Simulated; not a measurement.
# Run report: Al₈BP₈ (charge +2), single-point calculation

The run: single-point calculation of Al₈BP₈ (defect cell, 17 atoms in the cell, total charge +2). Method and program: DFT, PBE, plane waves, PAW, spin-polarised.

The structure derives from a Materials Project entry. Some settings of this run were made unusual or wrong on purpose. Figures and captions count atoms from 1; the log counts them from 0 in places.

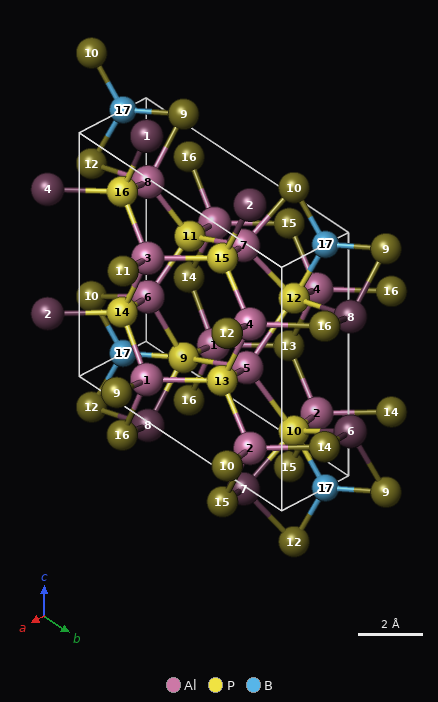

*The structure (ball-and-stick view of the cell of the calculation, seen slightly off an axis; neighbours outside the cell are drawn fainter; atoms are numbered from 1 in the order of the input).*

## Input
```yaml
crystal:
  lattice:
    - [0.0, 0.0, 6.3808424444]
    - [3.887622419, -6.7335595501, 0.0]
    - [3.8876224188, 6.7335595502, 0.0]
  atoms:
    - { symbol: Al, position: [-0.0231999027, 0.3264130261, 0.163206513], spin: 0.1 }
    - { symbol: Al, position: [-0.0231999027, 0.836793487, 0.163206513], spin: 0.1 }
    - { symbol: Al, position: [-0.016126848, 0.3333333333, 0.6666666667] }
    - { symbol: Al, position: [-0.0231999027, 0.836793487, 0.6735869739], spin: 0.1 }
    - { symbol: Al, position: [0.5097280947, 0.6666666667, 0.3333333333] }
    - { symbol: Al, position: [0.5031529421, 0.1761846845, 0.3523693689] }
    - { symbol: Al, position: [0.5031529421, 0.6476306311, 0.8238153155] }
    - { symbol: Al, position: [0.5031529421, 0.1761846845, 0.8238153155] }
    - { symbol: P, position: [0.3556378103, 0.3028812227, 0.1514406113], spin: 0.1 }
    - { symbol: P, position: [0.3556378103, 0.8485593887, 0.1514406113], spin: 0.1 }
    - { symbol: P, position: [0.3531621479, 0.3333333333, 0.6666666667] }
    - { symbol: P, position: [0.3556378103, 0.8485593887, 0.6971187773], spin: 0.1 }
    - { symbol: P, position: [0.8818835249, 0.6666666667, 0.3333333333] }
    - { symbol: P, position: [0.8664679177, 0.1681454393, 0.3362908785], spin: 0.1 }
    - { symbol: P, position: [0.8664679177, 0.6637091215, 0.8318545607], spin: 0.1 }
    - { symbol: P, position: [0.8664679177, 0.1681454393, 0.8318545607], spin: 0.1 }
    - { symbol: B, position: [0.3437482074, 0.0, 0.0], spin: 0.1 }
  host:
    lattice:
      - [3.8876224189, 0.0, 0.0]
      - [-1.9438112095, 3.3667797751, 0.0]
      - [0.0, 0.0, 6.3808424444]
    atoms:
      - { symbol: Al, position: [0.3333333333, 0.6666666667, 4.68392e-05] }
      - { symbol: Al, position: [0.6666666667, 0.3333333333, 0.5000468392] }
      - { symbol: P, position: [0.3333333333, 0.6666666667, 0.3749531608] }
      - { symbol: P, position: [0.6666666667, 0.3333333333, 0.8749531608] }
total_charge: 2
basis:
  ecutwfc: 420
  xc_grid: 2
kpoints:
  mp_grid: { grid: [3, 3, 3], shift: [0.0, 0.0, 0.0] }
hamiltonian:
  xc: pbe
scf:
  occupations: { method: gaussian, width: 2.0 }
  max_iter: 100
output:
  forces: true
  eigenvalues: true
magnetization:
  spin_polarized: true
```

Run as:
```bash
dft run input.yaml --threads 4 --pin off --max-ram 8192MiB --backend cpu --events-out ev --progress --plain --runs-dir out
```

## Log
```
band count auto-derived: 69 (N_el = 65.0; filled up to band 33; 50 by the electrons, moments and atoms)
Engine: dft, aarch64-unknown-linux-gnu
Pseudopotentials: kind: paw
Pseudopotential: Al, paw, valence charge 3, recommended cutoff 420 eV (normal), Al.paw
Pseudopotential: P, paw, valence charge 5, recommended cutoff 420 eV (normal), P.paw
Pseudopotential: B, paw, valence charge 3, recommended cutoff 420 eV (normal), B.paw
Functional definition: PBE
  parameter kappa = 0.804
  parameter beta = 0.06672455060314922
  exchange = pbe_x(kappa = kappa, mu = beta*pi^2/3)
  correlation = pbe_c(beta = beta)
Crystal: 17 atoms, lattice volume = 334.069 Å³
Basis set: ecut = 420 eV, 6459 PW (Γ), exchange–correlation on 90×108×108 points (8 copies of the dense FFT grid, shifted against one another)
Bands: 69, of which v1, the nominal top of the filled ones, is band 33 counted from 1 (32 counted from 0)
Symmetry: 6 space group operations
Space group: P3m1 (ITA 156), of the structure as read, at distance tolerance 6.9e-5 Å
Magnetic group: BNS 156.49 (UNI 1279), of the structure as read, at distance tolerance 6.9e-5 Å
k-points: 7 of 27 (time reversal used)
Non-local potential: Al, projectors of the file, l = 0: 2, l = 1: 2, l = 2: 1
Non-local potential: P, projectors of the file, l = 0: 2, l = 1: 2, l = 2: 2
Non-local potential: B, projectors of the file, l = 0: 2, l = 1: 2, l = 2: 1
PAW form: soft (Blöchl's): semilocal exchange-correlation on the pseudo side does not see the compensation charge
PAW one-centre angular grid: Al, 110 points (default); XC on 64 Gauss nodes
PAW one-centre angular grid: P, 110 points (default); XC on 64 Gauss nodes
PAW one-centre angular grid: B, 110 points (default); XC on 64 Gauss nodes
Initial density: superposition of atomic densities (chi_scale 0.1, normalization cell)
Starting moments: Σ|m| = 1 μB on 10 of 17 sites
Initial wavefunctions: pseudopotential atomic-orbital guess
Functional: x = pbe(κ = 0.804, μ = 0.2195149727645171), c = pbe(β = 0.06672455060314922)
SCF iter   1: F=—  HF=-10526.938112 eV  |F-HF|=—  |Δ(HF+E_count)|=         —  Δρ=2.58e-2 (↑2.42e-2 ↓2.58e-2)  dr2=1.68e1  dr2_m=1.14e-2  M=0.124 μB ∫|m|=0.154 μB  β_m=0.30  ethr=3.10e-3  ⟨swp⟩=12.0  Hψ=6491  notcnv=0
preconditioner: auto → Kerker (q_TF=auto, 2.077 Å⁻¹)  [metal: Δε(μ)=0.563 eV  Ē_g=10.573 eV  σ=2.000 eV  W_gap=0.16  n_scr=46 (ndim 8)  ℏωp=16.4 eV  f_vac=0.000  D(μ)=3.61/eV (n_scr^D=20)]
spin=Collinear: Kerker preconditioning applied to the charge; magnetization (m = ρ↑ − ρ↓) channel mixes plain (no charge-response kernel on spin).
SCF iter   2: F=—  HF=-10524.763167 eV  |F-HF|=—  |Δ(HF+E_count)|=    2.17e0  Δρ=1.87e-2 (↑1.75e-2 ↓1.87e-2)  dr2=8.41e0  dr2_m=6.05e-3  M=0.094 μB ∫|m|=0.118 μB  β_m=0.30  ethr=3.10e-3  ⟨swp⟩=2.0  Hψ=1520  notcnv=0
SCF iter   3: F=—  HF=-10522.677682 eV  |F-HF|=—  |Δ(HF+E_count)|=    2.09e0  Δρ=4.99e-3 (↑4.96e-3 ↓4.99e-3)  dr2=3.47e-1  dr2_m=3.25e-3  M=0.076 μB ∫|m|=0.094 μB  β_m=0.30  ethr=3.10e-3  ⟨swp⟩=2.2  Hψ=1448  notcnv=0
SCF iter   4: F=—  HF=-10522.637496 eV  |F-HF|=—  |Δ(HF+E_count)|=   4.02e-2  Δρ=2.30e-3 (↑2.27e-3 ↓2.30e-3)  dr2=8.10e-2  dr2_m=1.80e-3  M=0.057 μB ∫|m|=0.073 μB  β_m=0.30  ethr=5.34e-4  ⟨swp⟩=1.8  Hψ=1219  notcnv=0
SCF iter   5: F=—  HF=-10522.651697 eV  |F-HF|=—  |Δ(HF+E_count)|=   1.42e-2  Δρ=1.24e-3 (↑1.24e-3 ↓1.23e-3)  dr2=2.63e-2  dr2_m=1.01e-3  M=0.043 μB ∫|m|=0.057 μB  β_m=0.30  ethr=1.25e-4  ⟨swp⟩=2.0  Hψ=1371  notcnv=0
SCF iter   6: F=—  HF=-10522.664969 eV  |F-HF|=—  |Δ(HF+E_count)|=   1.33e-2  Δρ=7.02e-4 (↑6.21e-4 ↓7.02e-4)  dr2=3.60e-3  dr2_m=5.73e-4  M=0.033 μB ∫|m|=0.044 μB  β_m=0.30  ethr=4.04e-5  ⟨swp⟩=2.4  Hψ=1582  notcnv=0
SCF iter   7: F=—  HF=-10522.666653 eV  |F-HF|=—  |Δ(HF+E_count)|=   1.68e-3  Δρ=4.53e-4 (↑4.21e-4 ↓4.53e-4)  dr2=1.30e-3  dr2_m=3.26e-4  M=0.025 μB ∫|m|=0.034 μB  β_m=0.30  ethr=5.54e-6  ⟨swp⟩=2.6  Hψ=1614  notcnv=0
Mixer restart at iter 7: flushing history
spin-set hold released at iteration 7 (site moments contracting): the magnetisation degrees of freedom join the quasi-Newton model from the next iteration; the mixer history was flushed
SCF iter   8: F=—  HF=-10522.667018 eV  |F-HF|=—  |Δ(HF+E_count)|=   3.65e-4  Δρ=3.42e-4 (↑3.16e-4 ↓3.42e-4)  dr2=7.62e-4  dr2_m=1.86e-4  M=0.019 μB ∫|m|=0.027 μB  β_m=0.65  ethr=2.00e-6  ⟨swp⟩=1.0  Hψ=966  notcnv=0
SCF iter   9: F=—  HF=-10522.667802 eV  |F-HF|=—  |Δ(HF+E_count)|=   7.84e-4  Δρ=6.52e-5 (↑6.52e-5 ↓6.49e-5)  dr2=9.79e-5  dr2_m=3.75e-6  M=0.003 μB ∫|m|=0.006 μB  β_m=0.82  ethr=1.17e-6  ⟨swp⟩=2.0  Hψ=1461  notcnv=0
SCF iter  10: F=—  HF=-10522.667995 eV  |F-HF|=—  |Δ(HF+E_count)|=   1.93e-4  Δρ=2.32e-5 (↑2.32e-5 ↓2.17e-5)  dr2=1.68e-5  dr2_m=4.16e-7  M=-0.000 μB ∫|m|=0.001 μB  β_m=0.91  ethr=1.51e-7  ⟨swp⟩=2.1  Hψ=1599  notcnv=0
SCF iter  11: F=—  HF=-10522.668005 eV  |F-HF|=—  |Δ(HF+E_count)|=   1.04e-5  Δρ=6.40e-6 (↑5.96e-6 ↓6.40e-6)  dr2=7.50e-7  dr2_m=3.52e-8  M=-0.000 μB ∫|m|=0.001 μB  β_m=0.96  ethr=2.59e-8  ⟨swp⟩=2.0  Hψ=1588  notcnv=0
SCF iter  12: F=—  HF=-10522.668005 eV  |F-HF|=—  |Δ(HF+E_count)|=   2.66e-7  Δρ=1.70e-6 (↑1.70e-6 ↓1.65e-6)  dr2=4.87e-8  dr2_m=4.62e-9  M=-0.000 μB ∫|m|=0.000 μB  β_m=0.98  ethr=1.54e-10  ⟨swp⟩=11.0  Hψ=5967  notcnv=0
SCF iter  13: F=—  HF=-10522.668005 eV  |F-HF|=—  |Δ(HF+E_count)|=   3.89e-8  Δρ=4.83e-7 (↑4.59e-7 ↓4.83e-7)  dr2=7.47e-9  dr2_m=2.05e-10  M=-0.000 μB ∫|m|=0.000 μB  β_m=0.99  ethr=7.50e-11  ⟨swp⟩=4.0  Hψ=2256  notcnv=0
SCF iter  14: F=-10522.668005 eV  HF=-10522.668005 eV  |F-HF|=2.36e-11  |Δ(HF+E_count)|=   3.70e-9  Δρ=1.30e-7 (↑1.20e-7 ↓1.30e-7)  dr2=4.85e-10  dr2_m=9.54e-12  M=-0.000 μB ∫|m|=0.000 μB  ethr=1.15e-11  ⟨swp⟩=3.0  Hψ=1981  notcnv=0
SCF 1 converged in 14 iterations: F = -10522.668005 eV  dr2 = 4.85e-10
  greatest PAW one-centre occupation: 0.786 electrons in one spin orbital (limit 2), on the P atom at site 10 (counted from 0), in its partial waves of l = 0
```

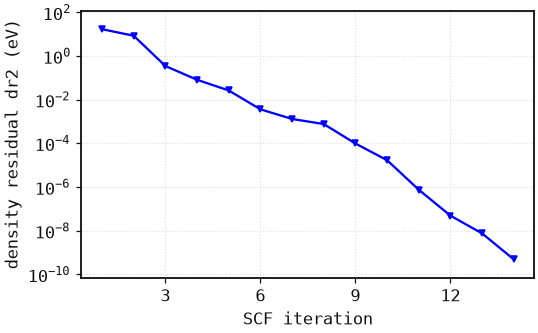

*Convergence of the self-consistent field: density residual dr2 against the SCF iteration.*

The residual falls at every step.

```
WARN: the starting moments were not kept: the SCF closed with an absolute magnetisation of 9.3e-6 μB, where they sum to 1 μB in size (10 sites). That is at most 0.1 of that sum. Measured as dr2_m measures the in/out step, that magnetisation stands 1.6e-12 eV from none, at or under the dr2_threshold of 1.0e-7 eV: it is no larger than a step whose dr2_m would equal this threshold. The system may hold no moment; this SCF shows only that its start led to no more than that. To try another start: raise the starting moments (crystal.atoms[].spin, magnetization.per_species, magnetization.initial_magnetization, or on a non-collinear deck that types none of these the spinor_matrix: blocks that start its atoms; where the total moment is fixed, keep their sum and leave initial_magnetization as it is; typed ones take the place of any that the run laid by itself, positive ones on a crystal's lanthanoids without a Hubbard term where scf.initial_density.shell_occupations: [] is typed) or, if the notice of its spin-set hold's release reads "site moments contracting" or "site moments show no strong build", lengthen the hold (scf.mixing.spin_hold: { on: { confirm: 4 } }). Each may lead to a state that holds a moment. A second SCF, from the converged charge density, with the starting moments and any scf.initial_density.shell_occupations laid on it anew, would have followed, and was not run: the deck does not ask for one (magnetization.retry_lost_moments is false, the default). To let it run, set magnetization.retry_lost_moments: true and run the deck again, where that key's refused combinations let it; where memory then withholds it, that run's warning says so.
SCF converged after 14 iterations
Magnetization: -0.0000 μB (32.5000 up, 32.5000 down)
Absolute magnetization: 0.0000 μB (∫|ρ↑−ρ↓|, with the PAW one-centre terms)
Spin contamination: 0.0000 ħ² per cell (⟨S²⟩ above its minimum at these occupations)
Per-site moments (μB) at R_I (Å): [(4.7132101710655995e-8, 0.9653828173143388), (4.7132101715838896e-8, 0.9653828173143385), (-2.6937916483146594e-7, 0.9682847536164761), (4.713210171275059e-8, 0.9653828173143386), (-1.3576961238179793e-7, 0.9795493805353167), (-2.4655815263458626e-7, 0.957322701797201), (-2.465581526425053e-7, 0.957322701797201), (-2.465581526335716e-7, 0.957322701797201), (1.4310320877051585e-7, 0.8418627177841594), (1.431032087517179e-7, 0.8418627177841602), (1.3130380893903884e-7, 0.9581080961777468), (1.4310320874938407e-7, 0.8418627177841592), (-5.751180395052328e-7, 0.9775494165957054), (1.6298549482547272e-7, 0.957322701797201), (1.6298549480292097e-7, 0.957322701797201), (1.6298549484461752e-7, 0.957322701797201), (7.613492943431768e-7, 0.8418627177841592)]
Free energy (F): -10522.668005 eV
Harris-Foulkes:  -10522.668005 eV  (|F-HF|=2.36e-11)
Internal energy: -10514.202989 eV  (E = F + TS)
E sigma→0 (E₀):  -10518.435497 eV
Entropy (-TS):   -8.465017 eV (-497.942 meV/atom)
Fermi energy:    5.889009 eV
--- Per-component energies (eV) ---
  E_band       = 32.868269
  E_kinetic    = 770.488262
  E_local      = -752.482919  (includes V_loc(G=0)·N_el)
  E_nonlocal   = 363.507043
  E_hartree    = 236.303475
  E_xc         = -821.985333
  E_vxc        = -729.602272  (∫ρ·V_xc dr)
  E_paw        = -8371.497127  (= ΣΔE_a)
  E_vpaw       = -91.648909  (= ΣTr[D̂ρ^β])
  E_aug_tail   = 0.000007  (compensation charges beyond the density's cutoff)
  E_ewald      = -1938.536396
  E_smearing   = -8.465017  (= −TS)
  E_closure    = -0.000000  (closes the sum)
  E_deformation_potential = 24.414472  (in the stress; not in F)
  Σ components = -10522.668005   (vs F -10522.668005, Δ=0.00e0)
--- Forces (eV/Å), atoms counted from 1 ---
  atom   1  Al     0.15055041    -0.08692032     0.31286713
  atom   2  Al    -0.00000000     0.17384064     0.31286713
  atom   3  Al     0.00000000     0.00000000     0.09118160
  atom   4  Al    -0.15055041    -0.08692032     0.31286713
  atom   5  Al     0.00000000     0.00000000    -0.30989876
  atom   6  Al    -0.23141073    -0.13360505    -0.16701127
  atom   7  Al     0.23141073    -0.13360505    -0.16701127
  atom   8  Al    -0.00000000     0.26721010    -0.16701127
  atom   9  P      0.07552281    -0.04360312    -0.03571144
  atom  10  P     -0.00000000     0.08720623    -0.03571144
  atom  11  P      0.00000000     0.00000000    -0.06548211
  atom  12  P     -0.07552281    -0.04360312    -0.03571144
  atom  13  P     -0.00000000     0.00000000    -0.16020968
  atom  14  P      0.02297762     0.01326613    -0.00228282
  atom  15  P     -0.02297762     0.01326613    -0.00228282
  atom  16  P      0.00000000    -0.02653227    -0.00228282
  atom  17  B     -0.00000000     0.00000000     0.12081792
  max |Σ_I F_I| component: 6.23e-6 eV/Å
--- Band table (eV; the first three rows and the last of 14) ---
  k-point 0 ↑: bands = ["-6.9786", "-5.4364", "-5.1799", "-5.1799", "-4.8742", "-4.3621", "-4.3357", "-4.3357", "-1.0490", "-0.5977", "-0.4512", "-0.4512", "0.1294", "0.6596", "0.6596", "1.5670", "1.5670", "1.5798", "2.2437", "2.2437", "2.4180", "2.9927", "3.1804", "3.1804", "3.6943", "3.6943", "4.0695", "4.0695", "4.2815", "4.6053", "4.8590", "4.8590", "4.9761", "6.9068", "7.1805", "7.1805", "7.4425", "8.0528", "8.1938", "8.3542", "8.3542", "8.6632", "8.6632", "9.1770", "9.1770", "9.7421", "9.7421", "9.8475", "9.9268", "10.2385", "10.2385", "10.6834", "11.2814", "11.3645", "11.3645", "11.9009", "11.9009", "12.0942", "12.4141", "12.4141", "12.6785", "12.6785", "12.8841", "13.3948", "13.8633", "13.8633", "14.4103", "14.4103", "14.7127"]
  k-point 1 ↑: bands = ["-6.8269", "-5.7789", "-5.2161", "-5.1394", "-4.8537", "-4.4483", "-4.3123", "-4.3080", "-0.7300", "-0.4266", "-0.1933", "-0.1441", "0.4830", "0.6989", "0.9048", "1.3412", "1.4700", "1.6529", "1.8451", "1.9577", "2.5468", "2.6984", "2.9915", "3.0455", "3.3439", "3.3758", "3.5381", "3.7124", "3.7754", "4.1887", "4.4423", "4.6952", "5.8376", "6.5457", "7.5162", "7.9317", "8.0033", "8.5530", "8.7192", "8.7379", "9.0613", "9.2095", "9.2864", "9.6567", "9.8404", "9.9560", "10.1996", "10.2626", "10.3681", "10.4804", "10.5678", "10.7711", "10.8643", "11.2123", "11.2622", "11.4919", "11.7312", "11.8056", "12.1041", "12.1777", "12.2840", "12.4595", "12.5824", "13.0055", "13.0238", "13.2921", "13.4153", "13.7416", "13.8289"]
  k-point 2 ↑: bands = ["-6.7233", "-5.8151", "-5.6385", "-4.8058", "-4.7246", "-4.5179", "-4.4193", "-4.3445", "-0.4490", "-0.1922", "-0.0573", "0.0701", "0.2579", "0.4333", "1.1157", "1.4550", "1.6137", "1.8493", "1.8931", "2.0466", "2.4424", "2.4602", "2.4986", "2.6185", "2.9570", "3.0954", "3.7563", "3.8995", "3.9246", "3.9706", "4.0681", "4.1655", "6.0845", "6.9340", "7.6774", "8.1680", "8.4086", "8.8490", "9.0592", "9.1830", "9.3981", "9.5001", "9.6122", "9.9387", "9.9446", "9.9555", "10.1327", "10.3038", "10.3295", "10.5720", "10.7966", "11.1026", "11.1116", "11.1130", "11.3148", "11.3406", "11.3625", "11.4959", "11.5058", "11.9463", "12.1826", "12.4639", "12.6349", "12.7274", "12.8136", "12.9367", "12.9733", "13.3020", "13.7573"]
  k-point 6 ↓: bands = ["-6.6160", "-5.5596", "-5.4113", "-5.0637", "-4.9083", "-4.8302", "-4.6386", "-4.3403", "-0.4017", "-0.2942", "0.0077", "0.3656", "0.3851", "0.4954", "1.2651", "1.2851", "1.5588", "1.7418", "1.9089", "2.2158", "2.5505", "2.8073", "2.8226", "3.0060", "3.2816", "3.3602", "3.3968", "3.4916", "3.6416", "3.8627", "3.9532", "4.1209", "6.6345", "6.9776", "7.6341", "8.3116", "8.4057", "8.4713", "8.5463", "8.8026", "8.9405", "9.2187", "9.3857", "9.7151", "9.7440", "9.7638", "9.7988", "10.2249", "10.2741", "10.2821", "10.4943", "10.6822", "10.8754", "10.9366", "11.1661", "11.2303", "11.3216", "11.7881", "11.9694", "11.9986", "12.1953", "12.5871", "12.8609", "13.0090", "13.0239", "13.1466", "13.2488", "13.6174", "13.6845"]
```

## What the run reported

| quantity | value |
| --- | --- |
| outcome | converged |
| electrons treated | 65 |
| free energy | −10522.6680 eV |
| Fermi energy | 5.889 eV |
| gap on the k-point mesh | none (metallic) |
| net moment of the cell | 0.00 μB |
| integrated absolute moment | 0.00 μB |
| largest force (length of the vector) | 0.358 eV/Å |
| hardware | 4 threads of Arm Neoverse V1, 24 GiB of memory available, shared host |
| wall time | 15 s (CPU time 59 s) |
| peak memory | 0.89 GiB |

## Diagnosis

This input holds a deliberate fault: a smearing of electronvolts (`scf.occupations`). So wide a smearing fills empty bands and washes out gaps and moments. The run converged all the same; its numbers are those of the faulty input and shouldn't be used. The program warns: some starting moments were not kept.
